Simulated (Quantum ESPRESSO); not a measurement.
# Strain and the band edges of NaI

Wanted: volume and shear deformation potentials of NaI, with elastic constants from the same runs.

Calculated with Quantum ESPRESSO 7.5; DFT PBEsol, scalar-relativistic, plane waves, PseudoDojo norm-conserving pseudopotentials.

## 1. The starting structure

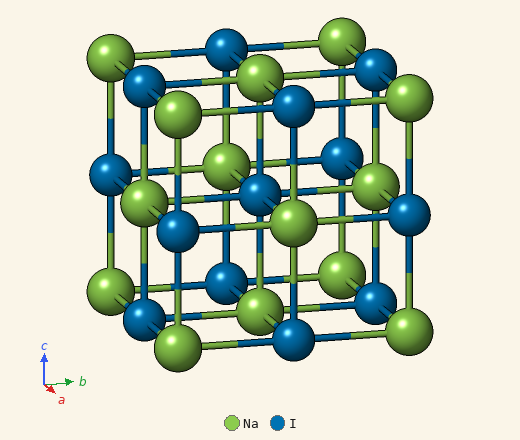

Start, viewed slightly off an axis; sodium green, iodine blue. This picture shows the conventional cell, with its axes. Some periodic images of atoms are drawn too.

As a file:

```cif
data_structure
_symmetry_space_group_name_H-M 'Fm-3m'
_symmetry_Int_Tables_number 225
_cell_length_a 6.4728
_cell_length_b 6.4728
_cell_length_c 6.4728
_cell_angle_alpha 90.000
_cell_angle_beta 90.000
_cell_angle_gamma 90.000
_cell_volume 271.19
loop_
_atom_site_label
_atom_site_type_symbol
_atom_site_symmetry_multiplicity
_atom_site_Wyckoff_symbol
_atom_site_fract_x
_atom_site_fract_y
_atom_site_fract_z
_atom_site_occupancy
Na1 Na 4 a 0.00000 0.00000 0.00000 1
I1 I 4 b 0.50000 0.00000 0.00000 1
```

## 2. Ground state

The self-consistent density of the unstrained cell, on which its band runs build.

Input file scf.in:

```
 &control
    calculation='scf',
    prefix='x',
    outdir='./tmp',
    pseudo_dir='./pseudo',
    tprnfor=.true.,
    tstress=.true.,
 /
 &system
    ibrav=0,
    nat=2,
    ntyp=2,
    ecutwfc=88.0,
    occupations='fixed',
    nbnd=10,
 /
 &electrons
    conv_thr=1.0d-12,
    mixing_beta=0.7,
    electron_maxstep=100,
 /
ATOMIC_SPECIES
 Na     22.9898  Na.upf
 I     126.9045  I.upf
CELL_PARAMETERS angstrom
     0.000000000    3.236400000    3.236400000
     3.236400000    0.000000000    3.236400000
     3.236400000    3.236400000    0.000000000
ATOMIC_POSITIONS crystal
 Na     0.000000000   0.000000000   0.000000000
 I      0.500000000   0.500000000   0.500000000
K_POINTS automatic
 6 6 6 0 0 0
```

On the command line:

```console
OMP_NUM_THREADS=1 mpirun -n 4 pw.x -nk 4 -in scf.in > scf.out
```

What it wrote:

```text
Program PWSCF v.7.5

     This program is part of the open-source Quantum ESPRESSO suite
     for quantum simulation of materials; please cite
         "P. Giannozzi et al., J. Phys.:Condens. Matter 21 395502 (2009);
         "P. Giannozzi et al., J. Phys.:Condens. Matter 29 465901 (2017);
         "P. Giannozzi et al., J. Chem. Phys. 152 154105 (2020);
     in publications or presentations arising from this work. More details at

     Message from routine setup:
[...]
Total force =     0.000000     Total SCF correction =     0.000000

     Computing stress (Cartesian axis) and pressure

          total   stress  (Ry/bohr**3)                   (kbar)     P=       -5.20
  -0.00003537   0.00000000   0.00000000           -5.20        0.00        0.00
   0.00000000  -0.00003537   0.00000000            0.00       -5.20        0.00
   0.00000000   0.00000000  -0.00003537            0.00        0.00       -5.20

     Writing all to output data dir ./tmp/x.save/ :
     XML data file, charge density, pseudopotentials, collected wavefunctions

   JOB DONE.
[key lines of the parts left out:]
!    total energy              =    -117.35225251 Ry
convergence has been achieved in  10 iterations
```

Elapsed: 8.1 s, on 4 MPI ranks of Arm Neoverse V1, shared host; peak memory 0.1 GiB; 32 s of CPU time.

This step gave:

```
free energy                  : -1596.6587 eV
energy per atom              : -798.3294 eV
volume per atom              : 33.90 Å³
pressure                     : -0.52 GPa
gap on the ground-state mesh : 3.506 eV
```

At this level the gap is 3.51 eV on the k-mesh of the self-consistent run, which can miss the band edges.

## 3. Effective masses

The curvature is taken from levels at small steps around each extremum, in 13 directions and at two step lengths.

Input file bands.in:

```
 &control
  verbosity = 'high'
    calculation='bands',
    prefix='x',
    outdir='./tmp',
    pseudo_dir='./pseudo',
 /
 &system
  nbnd = 16
    ibrav=0,
    nat=2,
    ntyp=2,
    ecutwfc=88.0,
    occupations='fixed',
 /
 &electrons
  diago_full_acc = .true.
  diago_thr_init = 1.0d-9
    conv_thr=1.0d-12,
    mixing_beta=0.7,
    electron_maxstep=100,
 /
ATOMIC_SPECIES
 Na     22.9898  Na.upf
 I     126.9045  I.upf
CELL_PARAMETERS angstrom
     0.000000000    3.236400000    3.236400000
     3.236400000    0.000000000    3.236400000
     3.236400000    3.236400000    0.000000000
ATOMIC_POSITIONS crystal
 Na     0.000000000   0.000000000   0.000000000
 I      0.500000000   0.500000000   0.500000000
K_POINTS crystal
 159
   0.000000000  0.000000000  0.000000000 1
   0.000000000  0.004120712  0.004120712 1
   0.004120712  0.000000000  0.004120712 1
   0.004120712  0.004120712  0.000000000 1
   0.002913784  0.002913784  0.005827567 1
  -0.002913784  0.002913784  0.000000000 1
   0.002913784  0.005827567  0.002913784 1
  -0.002913784  0.000000000  0.002913784 1
      [... 151 more points cut here ...]
```

On the command line:

```console
OMP_NUM_THREADS=1 mpirun -n 4 pw.x -nk 4 -in bands.in > bands.out
```

What it wrote:

```text
[banner, memory and clock lines left out]
Program PWSCF v.7.5

     Atomic positions and unit cell read from directory:
     ./tmp/x.save/

     Message from routine setup:
     using ibrav=0 with symmetry is DISCOURAGED, use correct ibrav instead

     G-vector sticks info

     bravais-lattice index     =            0
     lattice parameter (alat)  =       8.6492  a.u.
     unit-cell volume          =     457.5233 (a.u.)^3
     number of atoms/cell      =            2
     number of atomic types    =            2
     number of electrons       =        16.00
[...]
k = 0.0058 0.0000-0.0000 (  6375 PWs)   bands (ev):

   -48.4980 -20.5844 -20.5844 -20.5844  -9.3537   1.7084   1.7090   1.7090
[...]
k = 0.0000 0.0058-0.0000 (  6375 PWs)   bands (ev):

[...]
k =-0.0000 0.0000 0.0058 (  6375 PWs)   bands (ev):

[...]
[... levels at further points cut ...]
          k = 0.0126-0.0126-0.0126 (  6375 PWs)   bands (ev):

   -48.4980 -20.5844 -20.5844 -20.5844  -9.3529   1.6975   1.7081   1.7081
     5.2281   9.5783   9.5948   9.5948  11.4846  11.4846  12.0668  13.2524

     XML data file, pseudopotentials, collected wavefunctions
```

The job ended after 54 s (4 MPI ranks; peak memory 0.08 GiB).

Numbers from this step:

```yaml
gap: 3.506 eV
least_direct_gap_at_the_extrema: 3.506 eV
```

Principal masses from central differences at 0.008 and 0.03 1/Å; none where several bands meet, where no mass tensor could be fitted or where the gap at the point is too small for a parabola; 0.04 and 0.08 1/Å away from Γ, extrapolated to zero step, since the plane-wave count jumps with k. Band extrema:

```
      band  point  k1    k2    k3  valleys in the zone  degeneracy  E - E_VBM (eV)  direct gap there (eV)  m1 (m_e)  m2 (m_e)  m3 (m_e)  DOS mass of one valley (m_e)  conductivity mass (m_e)  non-parabolicity (1/eV)
conduction      Γ   0     0     0                    1           1           3.506                  3.506     0.261     0.261     0.261                         0.261                    0.261                        -
conduction      X   0  -0.5  -0.5                    3           1           4.446                  5.201     0.388     0.388     0.608                         0.451                    0.442                        -
   valence      Γ   0     0     0                    1           3               0                  3.506         -         -         -                             -                        -                        -
```

The refined gap is 3.506 eV, within a few meV of the value on the ground-state mesh. The valence top is threefold here, which spin–orbit coupling would split.

## 4. Ground state of the strained cell: uniform, +1 %

Uniform scaling of the cell gives the volume potentials and the stiffness against it.

The cell differs from the one that the last finished run ended in (a 4.577 → 4.623 Å, b 4.577 → 4.623 Å, c 4.577 → 4.623 Å).

scf.in, as its differences from that of step 2:

```diff
@@ -17,3 +17,3 @@
  &electrons
-    conv_thr=1.0d-12,
+    conv_thr=1.0d-10,
     mixing_beta=0.7,
@@ -25,5 +25,5 @@
 CELL_PARAMETERS angstrom
-     0.000000000    3.236400000    3.236400000
-     3.236400000    0.000000000    3.236400000
-     3.236400000    3.236400000    0.000000000
+     0.000000000    3.268764000    3.268764000
+     3.268764000    0.000000000    3.268764000
+     3.268764000    3.268764000    0.000000000
 ATOMIC_POSITIONS crystal
```

On the command line:

```console
OMP_NUM_THREADS=1 mpirun -n 4 pw.x -nk 4 -in scf.in > scf.out
```

What it wrote:

```text
[banner, memory and clock lines left out]
Program PWSCF v.7.5

     Message from routine setup:
     using ibrav=0 with symmetry is DISCOURAGED, use correct ibrav instead

     G-vector sticks info

     bravais-lattice index     =            0
     lattice parameter (alat)  =       8.7357  a.u.
     unit-cell volume          =     471.3867 (a.u.)^3
     number of atoms/cell      =            2
     number of atomic types    =            2
     number of electrons       =        16.00
[...]
atom    2 type  2   force =     0.00000000    0.00000000   -0.00000000

     Total force =     0.000000     Total SCF correction =     0.000000

     Computing stress (Cartesian axis) and pressure

          total   stress  (Ry/bohr**3)                   (kbar)     P=       -9.23
  -0.00006271   0.00000000   0.00000000           -9.23        0.00        0.00
   0.00000000  -0.00006271  -0.00000000            0.00       -9.23       -0.00
   0.00000000  -0.00000000  -0.00006271            0.00       -0.00       -9.23

     XML data file, charge density, pseudopotentials, collected wavefunctions
[key lines of the parts left out:]
!    total energy              =    -117.35157096 Ry
convergence has been achieved in   9 iterations
```

Run time: 7.7 s. Hardware: 4 MPI ranks; peak memory 0.31 GiB; 30 s of CPU time.

The run ends at a pressure of -0.92 GPa.

## 5. Strained cell: uniform, +1 %

The levels at the band extrema in this cell.

Input file bands.in:

```
 &control
  verbosity = 'high'
    calculation='bands',
    prefix='x',
    outdir='./tmp',
    pseudo_dir='./pseudo',
 /
 &system
  nbnd = 16
    ibrav=0,
    nat=2,
    ntyp=2,
    ecutwfc=88.0,
    occupations='fixed',
 /
 &electrons
  diago_full_acc = .true.
  diago_thr_init = 1.0d-9
    conv_thr=1.0d-10,
    mixing_beta=0.7,
    electron_maxstep=100,
 /
ATOMIC_SPECIES
 Na     22.9898  Na.upf
 I     126.9045  I.upf
CELL_PARAMETERS angstrom
     0.000000000    3.268764000    3.268764000
     3.268764000    0.000000000    3.268764000
     3.268764000    3.268764000    0.000000000
ATOMIC_POSITIONS crystal
 Na     0.000000000   0.000000000   0.000000000
 I      0.500000000   0.500000000   0.500000000
K_POINTS crystal
 2
   0.000000000  0.000000000  0.000000000 1
   0.000000000  0.000000000  0.000000000 1
```

On the command line:

```console
OMP_NUM_THREADS=1 mpirun -n 4 pw.x -nk 4 -in bands.in > bands.out
```

What it wrote:

```text
[banner, memory and clock lines left out]
Program PWSCF v.7.5

     Atomic positions and unit cell read from directory:
     ./tmp/x.save/

     Message from routine setup:
     using ibrav=0 with symmetry is DISCOURAGED, use correct ibrav instead

     Message from routine divide_et_impera:
     suboptimal parallelization: some nodes have no k-points

     G-vector sticks info

     bravais-lattice index     =            0
     lattice parameter (alat)  =       8.7357  a.u.
     unit-cell volume          =     471.3867 (a.u.)^3
     number of atoms/cell      =            2
[...]
Band Structure Calculation
     Davidson diagonalization with overlap

     Computing kpt #:     1  of     1 on this pool

     ethr =  1.00E-09,  avg # of iterations = 27.0

     End of band structure calculation

          k = 0.0000 0.0000 0.0000 (  6615 PWs)   bands (ev):

   -48.7671 -20.8512 -20.8512 -20.8512  -9.5104   1.4782   1.4782   1.4782
     4.9119   9.3571   9.3571   9.3571  11.2173  11.2173  11.7846  12.8909

          k = 0.0000 0.0000 0.0000 (  6615 PWs)   bands (ev):

   -48.7671 -20.8512 -20.8512 -20.8512  -9.5104   1.4782   1.4782   1.4782
     4.9119   9.3571   9.3571   9.3571  11.2173  11.2173  11.7846  12.8909

     XML data file, pseudopotentials, collected wavefunctions
```

Run time: 2 s. Hardware: 4 MPI ranks; peak memory 0.31 GiB.

From the highest filled level of the list; bands 1 to 8 are filled. Levels at the listed points:

```
k1  k2  k3  band 6 (eV)  band 7 (eV)  band 8 (eV)  band 9 (eV)  band 10 (eV)  band 11 (eV)
 0   0   0            0            0            0        3.434         7.879         7.879
 0   0   0            0            0            0        3.434         7.879         7.879
```

## 6. Ground state of the strained cell: uniform, -1 %

The same strain reversed: the difference of the two runs gives the linear term.

The cell differs from the one that the last finished run ended in (a 4.623 → 4.531 Å, b 4.623 → 4.531 Å, c 4.623 → 4.531 Å).

scf.in, as its differences from that of step 4:

```diff
@@ -25,5 +25,5 @@
 CELL_PARAMETERS angstrom
-     0.000000000    3.268764000    3.268764000
-     3.268764000    0.000000000    3.268764000
-     3.268764000    3.268764000    0.000000000
+     0.000000000    3.204036000    3.204036000
+     3.204036000    0.000000000    3.204036000
+     3.204036000    3.204036000    0.000000000
 ATOMIC_POSITIONS crystal
```

On the command line:

```console
OMP_NUM_THREADS=1 mpirun -n 4 pw.x -nk 4 -in scf.in > scf.out
```

What it wrote:

```text
[banner, memory and clock lines left out]
Program PWSCF v.7.5

     Message from routine setup:
     using ibrav=0 with symmetry is DISCOURAGED, use correct ibrav instead

     G-vector sticks info

     bravais-lattice index     =            0
     lattice parameter (alat)  =       8.5627  a.u.
     unit-cell volume          =     443.9344 (a.u.)^3
     number of atoms/cell      =            2
     number of atomic types    =            2
     number of electrons       =        16.00
[...]
atom    2 type  2   force =     0.00000000   -0.00000000   -0.00000000

     Total force =     0.000000     Total SCF correction =     0.000000

     Computing stress (Cartesian axis) and pressure

          total   stress  (Ry/bohr**3)                   (kbar)     P=       -0.45
  -0.00000303   0.00000000   0.00000000           -0.45        0.00        0.00
   0.00000000  -0.00000303  -0.00000000            0.00       -0.45       -0.00
   0.00000000  -0.00000000  -0.00000303            0.00       -0.00       -0.45

     XML data file, charge density, pseudopotentials, collected wavefunctions
[key lines of the parts left out:]
!    total energy              =    -117.35251580 Ry
convergence has been achieved in   9 iterations
```

Run time: 7.6 s. Hardware: 4 MPI ranks; peak memory 0.31 GiB; 30 s of CPU time.

The run ends at a pressure of -0.05 GPa.

## 7. Strained cell: uniform, -1 %

bands.in, as its differences from that of step 5:

```diff
@@ -26,5 +26,5 @@
 CELL_PARAMETERS angstrom
-     0.000000000    3.268764000    3.268764000
-     3.268764000    0.000000000    3.268764000
-     3.268764000    3.268764000    0.000000000
+     0.000000000    3.204036000    3.204036000
+     3.204036000    0.000000000    3.204036000
+     3.204036000    3.204036000    0.000000000
 ATOMIC_POSITIONS crystal
```

On the command line:

```console
OMP_NUM_THREADS=1 mpirun -n 4 pw.x -nk 4 -in bands.in > bands.out
```

What it wrote:

```text
[banner, memory and clock lines left out]
Program PWSCF v.7.5

     Atomic positions and unit cell read from directory:
     ./tmp/x.save/

     Message from routine setup:
     using ibrav=0 with symmetry is DISCOURAGED, use correct ibrav instead

     Message from routine divide_et_impera:
     suboptimal parallelization: some nodes have no k-points

     G-vector sticks info

     bravais-lattice index     =            0
     lattice parameter (alat)  =       8.5627  a.u.
     unit-cell volume          =     443.9344 (a.u.)^3
     number of atoms/cell      =            2
[...]
Band Structure Calculation
     Davidson diagonalization with overlap

     Computing kpt #:     1  of     1 on this pool

     ethr =  1.00E-09,  avg # of iterations = 26.0

     End of band structure calculation

          k = 0.0000 0.0000 0.0000 (  6183 PWs)   bands (ev):

   -48.2216 -20.3104 -20.3104 -20.3104  -9.1910   1.9517   1.9517   1.9517
     5.5351   9.8336   9.8336   9.8336  11.7960  11.7960  12.3131  13.6392

          k = 0.0000 0.0000 0.0000 (  6183 PWs)   bands (ev):

   -48.2216 -20.3104 -20.3104 -20.3104  -9.1910   1.9517   1.9517   1.9517
     5.5351   9.8336   9.8336   9.8336  11.7960  11.7960  12.3131  13.6392

     XML data file, pseudopotentials, collected wavefunctions
```

Elapsed: 2 s, on 4 MPI ranks; peak memory 0.31 GiB.

From the highest filled level of the list; bands 1 to 8 are filled. Levels at the listed points:

```
k1  k2  k3  band 6 (eV)  band 7 (eV)  band 8 (eV)  band 9 (eV)  band 10 (eV)  band 11 (eV)
 0   0   0            0            0            0        3.583         7.882         7.882
 0   0   0            0            0            0        3.583         7.882         7.882
```

## 8. Ground state of the strained cell: along z, +1 %

A stretch along z lowers the symmetry: it can split degenerate edges and shift valleys on the z axis against those on x and y.

The cell differs from the one that the last finished run ended in (a 4.531 → 4.600 Å, b 4.531 → 4.600 Å, c 4.531 → 4.577 Å, γ 60.0 → 59.7°).

scf.in, as its differences from that of step 6:

```diff
@@ -25,5 +25,5 @@
 CELL_PARAMETERS angstrom
-     0.000000000    3.204036000    3.204036000
-     3.204036000    0.000000000    3.204036000
-     3.204036000    3.204036000    0.000000000
+     0.000000000    3.236400000    3.268764000
+     3.236400000    0.000000000    3.268764000
+     3.236400000    3.236400000    0.000000000
 ATOMIC_POSITIONS crystal
```

On the command line:

```console
OMP_NUM_THREADS=1 mpirun -n 4 pw.x -nk 4 -in scf.in > scf.out
```

What it wrote:

```text
[banner, memory and clock lines left out]
Program PWSCF v.7.5

     Message from routine setup:
     using ibrav=0 with symmetry is DISCOURAGED, use correct ibrav instead

     G-vector sticks info

     bravais-lattice index     =            0
     lattice parameter (alat)  =       8.6926  a.u.
     unit-cell volume          =     462.0985 (a.u.)^3
     number of atoms/cell      =            2
     number of atomic types    =            2
     number of electrons       =        16.00
[...]
atom    2 type  2   force =    -0.00000000    0.00000000   -0.00000000

     Total force =     0.000000     Total SCF correction =     0.000000

     Computing stress (Cartesian axis) and pressure

          total   stress  (Ry/bohr**3)                   (kbar)     P=       -6.57
  -0.00003983  -0.00000000   0.00000000           -5.86       -0.00        0.00
  -0.00000000  -0.00003983  -0.00000000           -0.00       -5.86       -0.00
   0.00000000  -0.00000000  -0.00005441            0.00       -0.00       -8.00

     XML data file, charge density, pseudopotentials, collected wavefunctions
[key lines of the parts left out:]
!    total energy              =    -117.35204746 Ry
convergence has been achieved in   9 iterations
```

Elapsed: 13 s, on 4 MPI ranks; peak memory 0.31 GiB; 52 s of CPU time.

The run ends at a pressure of -0.66 GPa.

## 9. Strained cell: along z, +1 %

bands.in, as its differences from that of step 7:

```diff
@@ -26,5 +26,5 @@
 CELL_PARAMETERS angstrom
-     0.000000000    3.204036000    3.204036000
-     3.204036000    0.000000000    3.204036000
-     3.204036000    3.204036000    0.000000000
+     0.000000000    3.236400000    3.268764000
+     3.236400000    0.000000000    3.268764000
+     3.236400000    3.236400000    0.000000000
 ATOMIC_POSITIONS crystal
```

On the command line:

```console
OMP_NUM_THREADS=1 mpirun -n 4 pw.x -nk 4 -in bands.in > bands.out
```

What it wrote:

```text
[banner, memory and clock lines left out]
Program PWSCF v.7.5

     Atomic positions and unit cell read from directory:
     ./tmp/x.save/

     Message from routine setup:
     using ibrav=0 with symmetry is DISCOURAGED, use correct ibrav instead

     Message from routine divide_et_impera:
     suboptimal parallelization: some nodes have no k-points

     G-vector sticks info

     bravais-lattice index     =            0
     lattice parameter (alat)  =       8.6926  a.u.
     unit-cell volume          =     462.0985 (a.u.)^3
     number of atoms/cell      =            2
[...]
Band Structure Calculation
     Davidson diagonalization with overlap

     Computing kpt #:     1  of     1 on this pool

     ethr =  1.00E-09,  avg # of iterations = 28.0

     End of band structure calculation

          k = 0.0000 0.0000 0.0000 (  6415 PWs)   bands (ev):

   -48.5881 -20.6741 -20.6735 -20.6735  -9.4067   1.6270   1.6270   1.6391
     5.1126   9.4689   9.5344   9.5344  11.3479  11.4624  11.9577  13.0208

          k = 0.0000 0.0000 0.0000 (  6415 PWs)   bands (ev):

   -48.5881 -20.6741 -20.6735 -20.6735  -9.4067   1.6270   1.6270   1.6391
     5.1126   9.4689   9.5344   9.5344  11.3479  11.4624  11.9577  13.0208

     XML data file, pseudopotentials, collected wavefunctions
```

It took 2.1 s on 4 MPI ranks; peak memory 0.31 GiB; 8 s of CPU time.

From the highest filled level of the list; bands 1 to 8 are filled. Levels at the listed points:

```
k1  k2  k3  band 6 (eV)  band 7 (eV)  band 8 (eV)  band 9 (eV)  band 10 (eV)  band 11 (eV)
 0   0   0      -0.0121      -0.0121            0        3.474          7.83         7.895
 0   0   0      -0.0121      -0.0121            0        3.474          7.83         7.895
```

(Continued in part 2 of 2.)

[Launcher and loader lines and one remark on files are left out of these logs.]

[Logs are printed without paths, hosts, clocks, repeated set-up lines and the standing remarks that a program may print on its own settings, such as how far it seeks lower states.]

[Hosts, paths, dates, database ids (printed as entryN), source tags and the programs' standing remarks are cut or masked in the printed files.]
